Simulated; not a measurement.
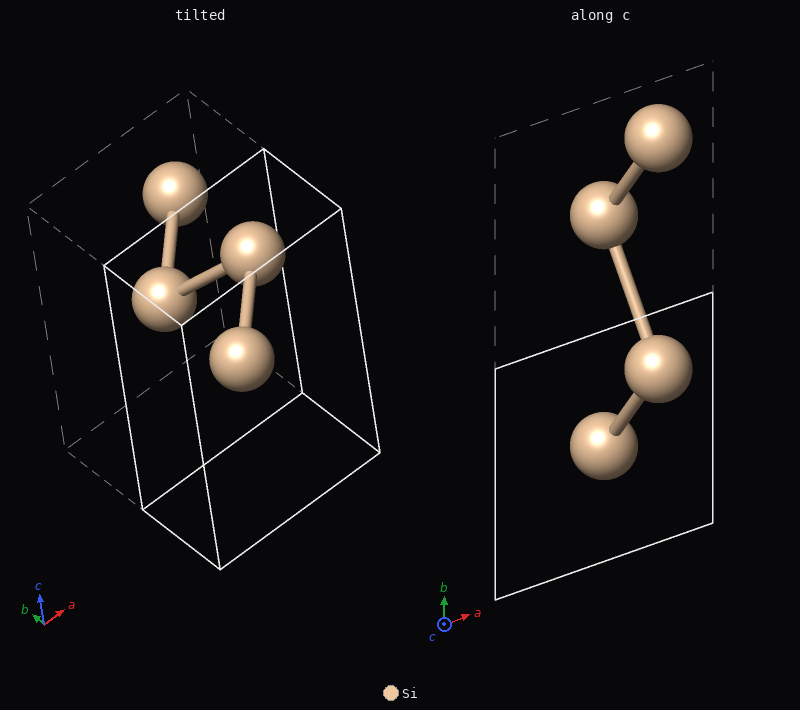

View slightly off an axis and along the c axis, drawn as a ball-and-stick model. Solid lines give the simulation cell, repeated here 1×2×1 times.

Input for the calculation:
```yaml
crystal:
  lattice:
    - [0.0, 2.8068168287, 2.8068168287]
    - [2.8068168287, 0.0, 2.8068168287]
    - [2.8068168287, 2.8068168287, 0.0]
  atoms:
    - { symbol: Si, position: [0.5, 0.5, 0.5] }
    - { symbol: Si, position: [0.75, 0.75, 0.75] }
basis:
  ecutwfc: 420
kpoints:
  mp_grid: { grid: [8, 8, 8] }
hamiltonian:
  xc: pbesol
scf:
  occupations: { method: gaussian, width: 0.02 }
output:
  forces: true
  stress: true
  eigenvalues: true
  populations: true
```

All computed values are from DFT PBEsol, scalar-relativistic, plane waves, PAW. Settings: plane waves up to 420 eV, Brillouin-zone sampling on an 8×8×8 mesh, Gaussian smearing of 0.02 eV, no spin polarisation.

How large a gap does the method give, if there is one?

A semiconductor at this level, with a gap of 0.65 eV on the k-mesh (the true edges may lie between mesh points, so the gap can be somewhat smaller).

Would the cell expand or shrink if it could?

The computed pressure is -7.4 GPa (stretched: it would shrink).

Origin of the cell: a structure as deposited in the Crystallography Open Database, with elements exchanged, so it need not be a known form of the compound. The cell was then strained or its atoms displaced on purpose. An electronic-structure calculation with the program was run on it.

At this level of theory the cell isn't at rest (stretched, at -7 GPa), so its distances can differ from those at equilibrium, the more so the softer the solid.

Run time: the PBEsol single point behind this (2 atoms in its input) needed 1 s of wall time on one thread (processor not recorded). The program was a development build.
